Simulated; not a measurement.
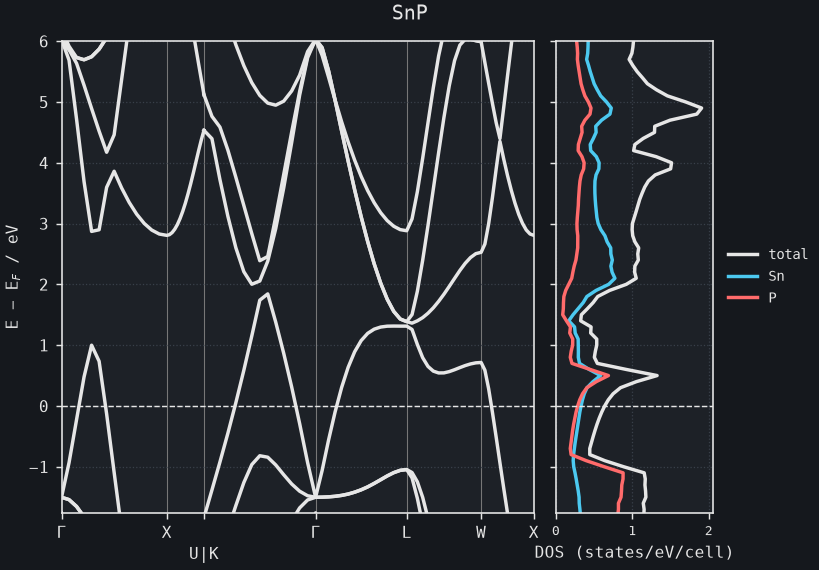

Band structure and density of states. Energies are counted from the Fermi level. The partial curves are projected on Löwdin-orthogonalised atomic shells.

System: SnP, space group Fm-3m (No. 225), 2 atoms in the cell.

```
Sn P
1.0
     0.00000    2.79657    2.79657
     2.79657    0.00000    2.79657
     2.79657    2.79657    0.00000
Sn P
1 1
Direct
  0.50000 0.50000 0.50000
  0.00000 0.00000 0.00000
```

DFT r2SCAN, scalar-relativistic, plane waves, PAW, no spin polarisation, 18×18×18 k mesh, 500 eV cutoff, Gaussian smearing of 0.1 eV.

> Does this material conduct, going by its bands?

A metal: 1 band crosses the Fermi level along this path.

> What is the density of states at the Fermi level?

The density of states at the Fermi level is about 0.65 per eV and cell (mean within 0.25 eV), or 0.32 per atom.

Timing: the r2SCAN single point behind this (2 atoms in its input) took 35 s on one thread of Intel Xeon at 2.7 GHz, with a peak memory of 0.57 GiB. The host was shared, so the time is rough. The program was a development build.
